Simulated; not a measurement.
# Rb interstitial in Rb₂PtF₆: how the atoms around it move

A Rb interstitial in Rb₂PtF₆, a crystal with space group P3̄m1: charge state −1, in a supercell of 55 atoms. The atoms were relaxed with PBEsol.

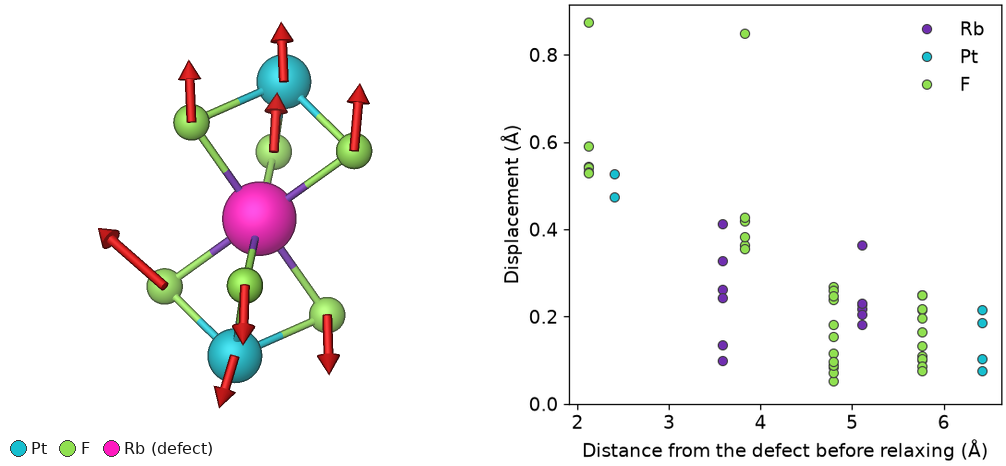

Left: the surroundings of the defect before relaxing, with arrows 2 times as long as the displacements. Right: how far each other atom moves.

The nearest neighbours of the Rb atom are six F. Their distance from it grows from 2.12 to 2.55 Å on average. They don't all do so alike: afterwards they lie between 2.47 and 2.60 Å away. Rb itself leaves the site's centre by 0.10 Å. The largest displacement of another atom is 0.87 Å; beyond 4.8 Å, half the shortest distance between a defect and its periodic image, no atom moves by more than 0.37 Å.

Run time: 5.8 min on 4 threads of Arm Neoverse V1, shared host (relaxation of atoms, PBEsol, Rb13Pt6F36, 55 atoms, charge -1, k-mesh 1×1×1, cutoff 420 eV).
